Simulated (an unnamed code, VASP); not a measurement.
## AlN: VASP beside the unnamed code

One calculation is typed for both programs; each brings its own data sets and cutoff. How far apart do they land? The cell comes out of the VASP series on this material, whose earlier steps may have relaxed, scaled or displaced it; both programs get it as it stands.

Calculated with the unnamed code; plane waves, with VASP 6.6.1 beside it; relaxation of cell and atoms at HSE06.

## Step 1: The starting structure

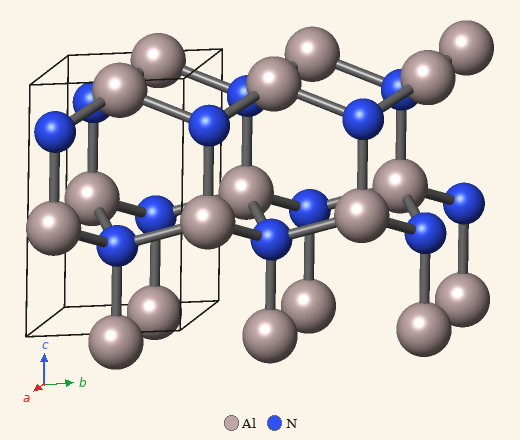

The starting structure, seen slightly off an axis (aluminium light grey, nitrogen blue). 2×3×1 cells are drawn. Some periodic images of atoms are drawn too.

## Step 2: VASP: relaxation of cell and atoms, HSE06

The relaxed volume is the usual yardstick between codes: its relative difference is about their pressure difference at one cell divided by the bulk modulus.

Lines of VASP's logs that name or quote its potential files are left out.

INCAR reads:

```
SYSTEM = AlN
PREC = Accurate
ENCUT = 520
EDIFF = 1E-06
NELM = 100
ISMEAR = 0
SIGMA = 0.03
LREAL = .FALSE.
ALGO = Normal
LHFCALC = .TRUE.
AEXX = 0.25
GGA = PE
HFSCREEN = 0.2
LASPH = .TRUE.
NBANDS = 14
PRECFOCK = Fast
LORBIT = 11
LWAVE = .FALSE.
LCHARG = .FALSE.
KPAR = 8
IBRION = 2
NSW = 50
ISIF = 3
EDIFFG = -0.006
```

POSCAR reads:

```
AlN
1.0
    3.1035875100      0.0000000000      0.0000000000
   -1.5517937551      2.6877856266      0.0000000000
    0.0000000000      0.0000000000      4.9683428411
Al N
2 2
Direct
    0.6666666667      0.3333333333      0.5015173853
    0.3333333333      0.6666666667      0.0015173853
    0.6666666667      0.3333333333      0.8834826147
    0.3333333333      0.6666666667      0.3834826147
```

KPOINTS reads:

```
Automatic mesh
0
Gamma
5 5 3
0 0 0
```

Potentials, in the order of the species: Al and N (PBE family, release 64).

The run is started by

```bash
mpirun -np 8 vasp_std
```

Numbers of over 12 decimals in the logs are rounded to 6 here.

Log:

```text
[banner, memory and clock lines left out]
running    8 mpi-ranks, on    1 nodes
 distrk:  each k-point on    1 cores,    8 groups
 distr:  one band on    1 cores,    1 groups

 POSCAR found type information on POSCAR AlN
 POSCAR found :  2 types and       4 ions
|                                                                             |
|           W    W    AA    RRRRR   N    N  II  N    N   GGGG   !!!           |
|           W    W   A  A   R    R  NN   N  II  NN   N  G    G  !!!           |
|           W    W  A    A  R    R  N N  N  II  N N  N  G       !!!           |
|           W WW W  AAAAAA  RRRRR   N  N N  II  N  N N  G  GGG   !            |
|           WW  WW  A    A  R   R   N   NN  II  N   NN  G    G                |
|           W    W  A    A  R    R  N    N  II  N    N   GGGG   !!!           |
|                                                                             |
|     For optimal performance we recommend to set                             |
|       NCORE = 2 up to number-of-cores-per-socket                            |
|     NCORE specifies how many cores store one orbital (NPAR=cpu/NCORE).      |
|     This setting can greatly improve the performance of VASP for DFT.       |
|     The default, NCORE=1 might be grossly inefficient on modern             |
|     multi-core architectures or massively parallel machines. Do your        |
|     Unfortunately you need to use the default for GW and RPA                |
|     calculations (for HF NCORE is supported but not extensively tested      |
|     yet).                                                                   |
|                                                                             |

 LDA part: xc-table for (Slater+PW92), standard interpolation
 found WAVECAR, reading the header
 POSCAR, INCAR and KPOINTS ok, starting setup
 FFT: planning ... GRIDC
 FFT: planning ... GRID_SOFT
 FFT: planning ... GRID
 reading WAVECAR
 the WAVECAR file was read successfully
 initial charge from wavefunction
 entering main loop
       N       E                     dE             d eps       ncg     rms          rms(c)
DAV:   1    -0.349591755602E+02   -0.34959E+02   -0.85391E-01   390   0.672E+00    0.124E+01
DAV:   2    -0.349593231359E+02   -0.14758E-03   -0.23535E-02   358   0.142E+00    0.804E+00
DAV:   3    -0.349562271512E+02    0.30960E-02   -0.72716E-03   358   0.623E-01    0.488E+00
DAV:   4    -0.349561428132E+02    0.84338E-04   -0.80133E-04   364   0.201E-01    0.294E+00
DAV:   5    -0.349559525056E+02    0.19031E-03   -0.67958E-05   358   0.776E-02    0.174E+00
DAV:   6    -0.349558957273E+02    0.56778E-04   -0.43758E-05   358   0.593E-02    0.101E+00
DAV:   7    -0.349558794452E+02    0.16282E-04   -0.56912E-06   364   0.231E-02    0.580E-01
DAV:   8    -0.349558738004E+02    0.56448E-05   -0.17076E-06   254   0.121E-02    0.339E-01
DAV:   9    -0.349558724893E+02    0.13112E-05   -0.98020E-07   248   0.881E-03    0.195E-01
DAV:  10    -0.349558722387E+02    0.25057E-06   -0.33351E-07   236   0.522E-03
   1 F= -.34955872E+02 E0= -.34955872E+02  d E =-.349559E+02
 curvature:   0.00 expect dE= 0.000E+00 dE for cont linesearch  0.000E+00
 trial: gam= 0.00000 g(F)=  0.119E-06 g(S)=  0.337E-05 ort = 0.000E+00 (trialstep = 0.100E+01)
 search vector abs. value=  0.349E-05
 reached required accuracy - stopping structural energy minimisation
```

OUTCAR, selected parts (step 2):

```text
ion  position               nearest neighbor table
   1  0.667  0.333  0.502-   4 1.89   4 1.89   4 1.89   3 1.90   2 3.06   2 3.06   2 3.06   2 3.06
                             2 3.06   2 3.06
   2  0.333  0.667  0.002-   3 1.89   3 1.89   3 1.89   4 1.90   1 3.06   1 3.06   1 3.06   1 3.06
                             1 3.06   1 3.06
   3  0.667  0.333  0.883-   2 1.89   2 1.89   2 1.89   1 1.90
   4  0.333  0.667  0.383-   1 1.89   1 1.89   1 1.89   2 1.90

  LATTYP: Found a hexagonal cell.
 ALAT       =     3.1035875100
 C/A-ratio  =     1.6008386505

 Subroutine GETGRP returns: Found 12 space group operations
 (whereof  6 operations were pure point group operations)

The static configuration has the point symmetry C_3v.
 The point group associated with its full space group is C_6v.

 Found     10 irreducible k-points:

   k-points           NKPTS =     10   k-points in BZ     NKDIM =     75   number of bands    NBANDS=     14

   dimension x,y,z NGX =    24 NGY =   24 NGZ =   40
   dimension x,y,z NGXF=    48 NGYF=   48 NGZF=   80

   ENCUT  =  520.0 eV  38.22 Ry    6.18 a.u.   5.77  5.77  9.24*2*pi/ulx,y,z

   NELECT =      16.0000    total number of electrons

 k-points in reciprocal lattice and weights: Automatic mesh
   0.00000000  0.00000000  0.00000000       0.013
   0.20000000  0.00000000  0.00000000       0.080
   0.40000000  0.00000000  0.00000000       0.080
   0.20000000  0.20000000  0.00000000       0.080
   0.40000000  0.20000000  0.00000000       0.080
   0.00000000  0.00000000  0.33333333       0.027
   0.20000000  0.00000000  0.33333333       0.160
   0.40000000  0.00000000  0.33333333       0.160
   0.20000000  0.20000000  0.33333333       0.160
   0.40000000  0.20000000  0.33333333       0.160

  exchange ACFDT corr.  =         0.00000000  see jH, gK, PRB 81, 115126

 average (electrostatic) potential at core
       1 -67.5949       2 -67.5949       3 -54.7870       4 -54.7870

 E-fermi :   5.4526

 k-point     1 :       0.0000    0.0000    0.0000
  band No.  band energies     occupation
    ...
      4       4.3393      2.00000
      5       4.3393      2.00000
      6       5.0668      2.00000
      7       5.0668      2.00000
      8       5.3132      2.00000
      9      10.9607      0.00000
     10      13.5220      0.00000
     11      17.8670      0.00000
     12      18.1479      0.00000
     13      18.1479      0.00000
    ...

 k-point     2 :       0.2000    0.0000    0.0000
  band No.  band energies     occupation
    ...
      4       2.3124      2.00000
      5       3.2802      2.00000
      6       3.7707      2.00000
      7       4.9271      2.00000
      8       5.0241      2.00000
      9      12.6321      0.00000
     10      14.7199      0.00000
     11      15.6469      0.00000
     12      16.7736      0.00000
     13      19.0169      0.00000
    ...

 k-point     3 :       0.4000    0.0000    0.0000
  band No.  band energies     occupation
    ...
      4       1.0331      2.00000
      5       1.1570      2.00000
      6       3.0884      2.00000
      7       3.8884      2.00000
      8       4.5923      2.00000
      9      12.7280      0.00000
     10      12.8732      0.00000
     11      15.0542      0.00000
     12      17.4204      0.00000
     13      18.0574      0.00000
    ...

  Total        0.0115929      0.0115929     -0.0033052     -0.0000000     -0.0000000      0.0000000
  in kB        0.4481575      0.4481575     -0.1277733     -0.0000000     -0.0000000      0.0000000
  external PRESSURE =       0.2561806 kB  Pullay stress =       0.0000000 kB

  energy-cutoff  :      520.00
  volume of cell :       41.44
      direct lattice vectors                 reciprocal lattice vectors
     3.103587510  0.000000000  0.000000000     0.322207767  0.186026741  0.000000000
    -1.551793755  2.687785627  0.000000000     0.000000000  0.372053482  0.000000000
     0.000000000  0.000000000  4.968342841     0.000000000  0.000000000  0.201274355

 POSITION                                       TOTAL-FORCE (eV/Angst)
 -----------------------------------------------------------------------------------
      1.55179      0.89593      2.49171         0.000000      0.000000      0.000784
     -0.00000      1.79186      0.00754        -0.000000      0.000000      0.000784
      1.55179      0.89593      4.38944        -0.000000      0.000000     -0.000784
     -0.00000      1.79186      1.90527         0.000000     -0.000000     -0.000784
 -----------------------------------------------------------------------------------
    total drift:                                0.000000      0.000000     -0.000517

  FREE ENERGIE OF THE ION-ELECTRON SYSTEM (eV)
  ---------------------------------------------------
  free  energy   TOTEN  =       -34.9558722387 eV

  energy  without entropy=      -34.9558722387  energy(sigma->0) =      -34.95587224

 reached required accuracy - stopping structural energy minimisation

 total charge
# of ion       s       p       d       tot
------------------------------------------
    1        0.421   0.460   0.000   0.881
    2        0.421   0.460   0.000   0.881
    3        1.223   2.659   0.000   3.882
    4        1.223   2.659   0.000   3.882
--------------------------------------------------
tot          3.288   6.239   0.000   9.527

[... 3 further parts left out ...]
```

CONTCAR:

```
AlN
   1.00000000000000
     3.1035875100000001    0.0000000000000000    0.0000000000000000
    -1.5517937551000001    2.6877856266000002    0.0000000000000000
     0.0000000000000000    0.0000000000000000    4.9683428411000001
  Al              N
     2     2
Direct
     0.6666666667000030    0.3333333332999970    0.5015173852999979
     0.3333333332999970    0.6666666667000030    0.0015173852999979
     0.6666666667000030    0.3333333332999970    0.8834826147000001
     0.3333333332999970    0.6666666667000030    0.3834826147000001
```

(Part 1 of 2 ends here.)

[Lines on the potential files, build, host, timing and source positions are cut from VASP's logs without a mark.]

[Logs are printed without paths, hosts, clocks, repeated set-up lines and the standing remarks that a program may print on its own settings, such as how far it seeks lower states.]

[Hosts, paths, dates, database ids (printed as entryN), source tags and the programs' standing remarks are cut or masked in the printed files.]
